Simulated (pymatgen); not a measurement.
# X-ray and neutron powder patterns of SrRh₂Ge₂

SrRh₂Ge₂ (space group I4/mmm, No. 139), a = 4.198 Å and c = 10.840 Å (computed by DFT). The two patterns below are simulations from the same structure, for Cu Kα₁ radiation (1.5406 Å) and neutrons of 1.5402 Å (without magnetic scattering). The axis Q = 4π sin θ/λ doesn’t depend on the wavelength, so lines of the same planes stand at the same place.

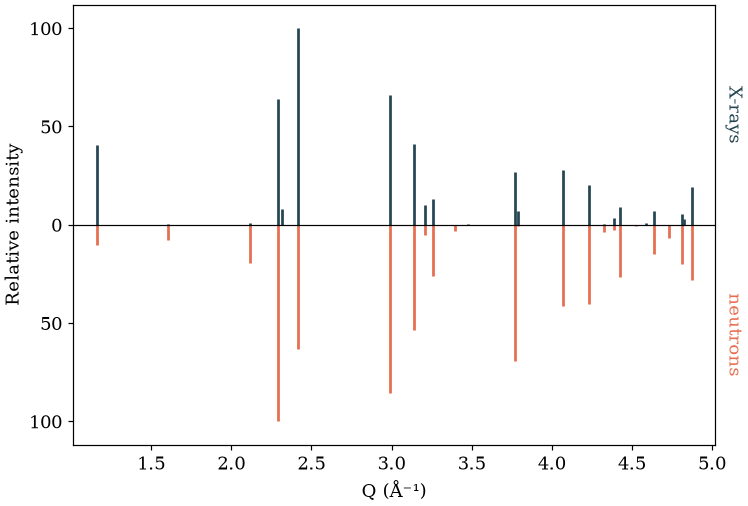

In the range that both cover, (112) (d = 2.604 Å) is the strongest line with X-rays and (103) (d = 2.739 Å) with neutrons. (213) goes from 27 % with X-rays to 69 % with neutrons. (112) goes from 100 % with X-rays to 63 % with neutrons. X-rays scatter from electrons, so Rh with 45 of them outweighs Ge with 32, and the atoms' scattering falls off towards high Q. Neutrons scatter from nuclei, without such a fall-off, and with scattering lengths that have nothing to do with the number of electrons: 5.9 fm for Rh, 7.0 fm for Sr and 8.2 fm for Ge. The X-ray pattern was computed with B factors of 0.4 to 0.5 Å², the neutron pattern with B factors of 1.2 to 1.3 Å². Both patterns are scaled to their strongest line in the range shown, and some weak lines are left out. The run says nothing on whether this crystal structure is the stable one.

Measured cost of the runs behind these results (pymatgen, SrGe2Rh2), all on 1 thread of Arm Neoverse V2, shared host:

| run | wall time |
| --- | --- |
| X-ray powder pattern | 1.2 s |
| neutron powder pattern | 1.4 s |
